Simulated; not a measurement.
# GeHO (doublet): from Hartree-Fock to the top rungs at distance Ge1–O2 = 3.075 Å, cc-pVDZ, part 2 of 2

Gaussian basis; cc-pVDZ, core rule «outside noble gas», up to 15 orbitals frozen. The steps go on from the part before.

### 11 CASSCF and MRCISD+Q, 11 electrons in 9 orbitals

Contents of in.yaml:

```yaml
crystal:
  periodic: [false, false, false]
  atoms:
    - {symbol: Ge, position_ang: [0.000000, -0.061716, 0.538539]}
    - {symbol: O, position_ang: [0.000000, 0.194867, -2.525737]}
    - {symbol: H, position_ang: [0.000000, 1.354514, 1.280624]}
basis:
  gaussian: {orbitals: cc-pVDZ}
magnetization: {spin_polarized: false, initial_magnetization: 1}
correlation: {method: fic_mrcisd_q, electrons: outside_noble_gas, active_space: {window: {electrons: 11, orbitals: 9}, shells: [{species: Ge, l: s, shell: 4}, {species: Ge, l: p, shell: 4}, {species: H, l: s, shell: 1}, {species: O, l: s, shell: 2}, {species: O, l: p, shell: 2}]}}
```

Launch:

```
$ dft run in.yaml --threads 1 --pin off --events-out ev --progress --plain --max-ram 2393MiB
```

Standard output, shortened:

```text
Functional definition: HF
  name "HF"
  cite "Fock, Z. Phys. 61, 126 (1930) doi:10.1007/BF01340294"
  parent pbe
[...]
822 factors; integrals over basis functions are off by at most 1.0e-7 eV
[...]
mean field -58519.77733692 eV, -2150.5621510019 hartree, gradient 1.8e-6 eV, S^2 0.750000; 30 other end points of the search recorded, 0 dependent functions left out
reference -58519.77733692 eV, -2150.5621510019 hartree; 21, 20 occupied and 25, 26 virtual orbitals, 822 factors
state -58523.15247022 eV, -2150.6861848631 hartree
contracted CI cycle   1: correlation 0.00000000 eV, 0.0000000000 hartree, residual 2.16e1 eV
contracted CI cycle   2: correlation -4.53835190 eV, -0.1667813562 hartree, residual 3.23e0 eV
contracted CI cycle   3: correlation -4.67117509 eV, -0.1716625182 hartree, residual 8.64e-1 eV
contracted CI cycle   4: correlation -4.68159278 eV, -0.1720453613 hartree, residual 2.20e-1 eV
contracted CI cycle   5: correlation -4.68221473 eV, -0.1720682177 hartree, residual 4.76e-2 eV
contracted CI cycle   6: correlation -4.68224483 eV, -0.1720693238 hartree, residual 1.27e-2 eV
contracted CI cycle   7: correlation -4.68224694 eV, -0.1720694015 hartree, residual 2.93e-3 eV
contracted CI cycle   8: correlation -4.68224706 eV, -0.1720694057 hartree, residual 7.54e-4 eV
state -58523.15247022 eV, -2150.6861848631 hartree; corrected -58528.13364380 eV, -2150.8692396157 hartree
Total energy: -58528.13364380 eV, -2150.8692396157 hartree
Checks for a lower state left out: starts, orbital_swaps
```

It took 13 s on 1 thread of Arm Neoverse V2, shared host; peak memory 0.34 GiB.

From the report: 5,292 determinants; active occupations 2.00, 1.99, 1.98, 1.94, 1.44, 1.00, 0.56, 0.06, 0.03.

### 12 CASSCF and MRCISD+Q(relaxed), 11 electrons in 9 orbitals

Contents of in.yaml:

```yaml
crystal:
  periodic: [false, false, false]
  atoms:
    - {symbol: Ge, position_ang: [0.000000, -0.061716, 0.538539]}
    - {symbol: O, position_ang: [0.000000, 0.194867, -2.525737]}
    - {symbol: H, position_ang: [0.000000, 1.354514, 1.280624]}
basis:
  gaussian: {orbitals: cc-pVDZ}
magnetization: {spin_polarized: false, initial_magnetization: 1}
correlation: {method: fic_mrcisd_q_relaxed, electrons: outside_noble_gas, active_space: {window: {electrons: 11, orbitals: 9}, shells: [{species: Ge, l: s, shell: 4}, {species: Ge, l: p, shell: 4}, {species: H, l: s, shell: 1}, {species: O, l: s, shell: 2}, {species: O, l: p, shell: 2}]}}
```

The command is unchanged.

Standard output, shortened:

```text
Functional definition: HF
  name "HF"
  cite "Fock, Z. Phys. 61, 126 (1930) doi:10.1007/BF01340294"
  parent pbe
[...]
822 factors; integrals over basis functions are off by at most 1.0e-7 eV
[...]
mean field -58519.77733692 eV, -2150.5621510019 hartree, gradient 1.8e-6 eV, S^2 0.750000; 30 other end points of the search recorded, 0 dependent functions left out
reference -58519.77733692 eV, -2150.5621510019 hartree; 21, 20 occupied and 25, 26 virtual orbitals, 822 factors
state -58523.15247022 eV, -2150.6861848631 hartree
contracted CI cycle   1: correlation -0.00000000 eV, -0.0000000000 hartree, residual 2.16e1 eV
contracted CI cycle   2: correlation -4.53835190 eV, -0.1667813562 hartree, residual 3.37e0 eV
contracted CI cycle   3: correlation -4.67955424 eV, -0.1719704465 hartree, residual 1.52e0 eV
[...]
contracted CI cycle   7: correlation -4.71596118 eV, -0.1733083766 hartree, residual 1.37e-1 eV
contracted CI cycle   8: correlation -4.71642649 eV, -0.1733254766 hartree, residual 9.53e-2 eV
contracted CI cycle   9: correlation -4.71661635 eV, -0.1733324540 hartree, residual 6.95e-2 eV
contracted CI cycle  10: correlation -4.71671277 eV, -0.1733359971 hartree, residual 4.20e-2 eV
contracted CI cycle  11: correlation -4.71674571 eV, -0.1733372076 hartree, residual 2.39e-2 eV
contracted CI cycle  12: correlation -4.71675451 eV, -0.1733375310 hartree, residual 1.29e-2 eV
contracted CI cycle  13: correlation -4.71675740 eV, -0.1733376372 hartree, residual 5.17e-3 eV
contracted CI cycle  14: correlation -4.71675787 eV, -0.1733376545 hartree, residual 2.36e-3 eV
contracted CI cycle  15: correlation -4.71675796 eV, -0.1733376581 hartree, residual 1.30e-3 eV
state -58523.15247022 eV, -2150.6861848631 hartree; corrected -58528.17814216 eV, -2150.8708749002 hartree
Total energy: -58528.17814216 eV, -2150.8708749002 hartree
Checks for a lower state left out: starts, orbital_swaps
```

Run time: 15 s. Hardware: 1 thread of Arm Neoverse V2, shared host; peak memory 0.34 GiB.

From the report: 5,292 determinants; active occupations 2.00, 1.99, 1.98, 1.94, 1.44, 1.00, 0.56, 0.06, 0.03.

### 13 CASSCF and NEVPT2, 11 electrons in 9 orbitals

Contents of in.yaml:

```yaml
crystal:
  periodic: [false, false, false]
  atoms:
    - {symbol: Ge, position_ang: [0.000000, -0.061716, 0.538539]}
    - {symbol: O, position_ang: [0.000000, 0.194867, -2.525737]}
    - {symbol: H, position_ang: [0.000000, 1.354514, 1.280624]}
basis:
  gaussian: {orbitals: cc-pVDZ}
magnetization: {spin_polarized: false, initial_magnetization: 1}
correlation: {method: sc_nevpt2, electrons: outside_noble_gas, active_space: {window: {electrons: 11, orbitals: 9}, shells: [{species: Ge, l: s, shell: 4}, {species: Ge, l: p, shell: 4}, {species: H, l: s, shell: 1}, {species: O, l: s, shell: 2}, {species: O, l: p, shell: 2}]}}
```

The command is unchanged.

Standard output, shortened:

```text
Functional definition: HF
  name "HF"
  cite "Fock, Z. Phys. 61, 126 (1930) doi:10.1007/BF01340294"
  parent pbe
[...]
822 factors; integrals over basis functions are off by at most 1.0e-7 eV
[...]
mean field -58519.77733692 eV, -2150.5621510019 hartree, gradient 1.8e-6 eV, S^2 0.750000; 30 other end points of the search recorded, 0 dependent functions left out
reference -58519.77733692 eV, -2150.5621510019 hartree; 21, 20 occupied and 25, 26 virtual orbitals, 822 factors
state -58523.15247022 eV, -2150.6861848631 hartree
state -58523.15247022 eV, -2150.6861848631 hartree; corrected -58527.04342977 eV, -2150.8291749891 hartree
Total energy: -58527.04342977 eV, -2150.8291749891 hartree
Checks for a lower state left out: starts, orbital_swaps
```

Wall time 11 s (1 thread of Arm Neoverse V2, shared host).

From the report: 5,292 determinants; active occupations 2.00, 1.99, 1.98, 1.94, 1.44, 1.00, 0.56, 0.06, 0.03.

### 14 Natural occupations

Natural occupations of the CASSCF valence state about the gap (report; correlated orbitals 2 to 9): 1.993, 1.977, 1.940, 1.437, 1.000, 0.564, 0.059, 0.030. The count of effectively unpaired electrons, Σ n²(2 − n)², is 2.34; a single determinant of this spin has 1.

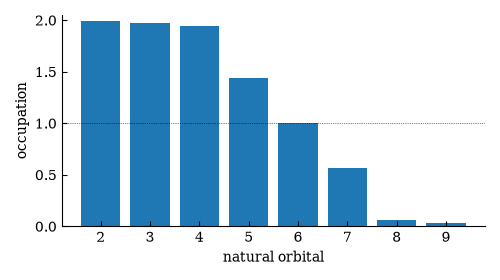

Natural occupations of the CASSCF valence state.

### 15 Misses and costs

No level here is safe as a reference; RCCSDT(Q) serves as a yardstick only. Rows without a time come out of other runs: HF, MP2 and CCSD of CCSD(T), CCSDT of CCSDT(Q), CASSCF and MRCISD of the multireference runs. The times of RCCSD(T), UCCSD(T) include forces.

Differences are taken before rounding.

```csv
method,energy from the lowest RHF (meV),from RCCSDT(Q) (meV),time
UHF,-2583.3,+5859.1,6.5 s
RMP2,-7608.9,+833.5,
UMP2,-7078.1,+1364.3,
CISD,-6839.9,+1602.5,8.5 s
RCCSD,-7978.7,+463.7,
UCCSD,-8150.0,+292.3,
RCCSD(T),-8271.0,+171.4,27 s
UCCSD(T),-8245.0,+197.4,44 s
BCCD(T),-8245.8,+196.6,25 s
RCCSDT,-8356.4,+86.0,
UCCSDT,-8399.2,+43.1,
RCCSDT(Q),-8442.4,0,71 s
UCCSDT(Q),-8462.7,-20.3,73 s
CASSCF pair,-2469.4,+5973.0,
NEVPT2 pair,-7295.8,+1146.6,12 s
MRCISD pair,-7859.3,+583.1,
MRCISD+Q pair,-8332.7,+109.7,13 s
CASSCF valence,-3375.2,+5067.2,
NEVPT2 valence,-7266.1,+1176.3,11 s
MRCISD valence,-8057.4,+385.0,
MRCISD+Q valence,-8356.3,+86.1,13 s
MRCISD+Q(relaxed) valence,-8400.8,+41.6,15 s
```

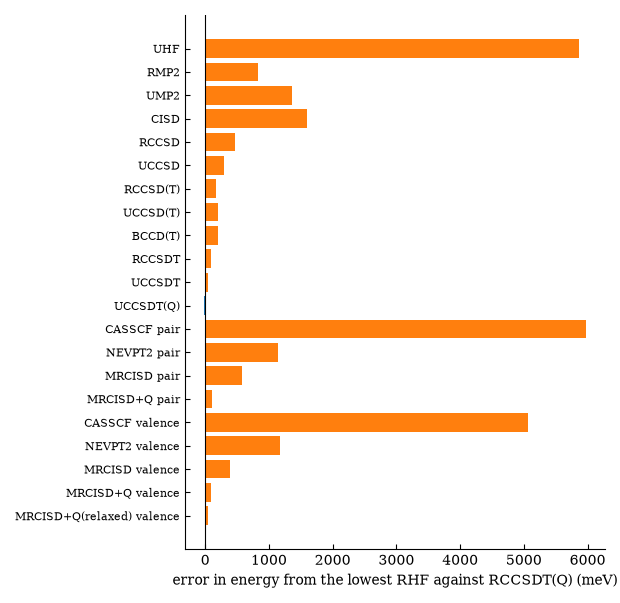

How far each level lands from RCCSDT(Q).

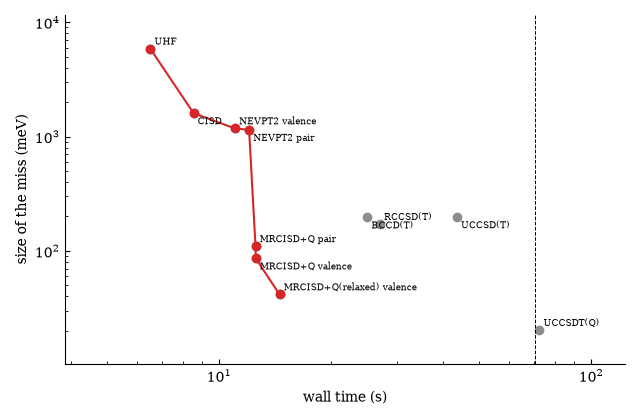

Accuracy for the time spent; red marks the levels that beat every quicker one drawn (of those quicker than the yardstick), and the dashed line is the time of RCCSDT(Q). Times are from a shared host.

Left out of the table: RHF (another determinant or state than the rows shown).

The program flags RCCSD(T), BCCD(T), RCCSDT(Q) as in doubt (see the logs), so the zero of the table is itself unsure.

### 16 What came out

The summary covers parts 1 to 2.

| quantity | value |
| --- | --- |
| RCCSDT(Q) below the RHF energy | -8.4424 eV |
| RMP2 from RCCSDT(Q) | +833.5 meV |
| UMP2 from RCCSDT(Q) | +1364.3 meV |
| RCCSD from RCCSDT(Q) | +463.7 meV |
| RCCSD(T) from RCCSDT(Q) | +171.4 meV |
| UCCSD(T) from RCCSDT(Q) | +197.4 meV |
| UCCSDT(Q) from RCCSDT(Q) | -20.3 meV |
| NEVPT2 pair from RCCSDT(Q) | +1146.6 meV |
| MRCISD+Q pair from RCCSDT(Q) | +109.7 meV |
| NEVPT2 valence from RCCSDT(Q) | +1176.3 meV |
| T1 diagnostic | 0.130 |
| effectively unpaired electrons | 2.34 |

In words: RCCSD(T) misses by +171.4 meV, 2.0 % of the correlation energy. CCSD(T) misses by +171.4 meV on the restricted determinant and by +197.4 meV on the unrestricted one; the two need not hold the same state or core. With 2.3 effectively unpaired electrons against 1 the state is strongly multireference. Coupled cluster took another determinant than the lowest Hartree-Fock one. Warnings: spin contamination; coupled cluster took another determinant than the lowest; large T1 diagnostic.
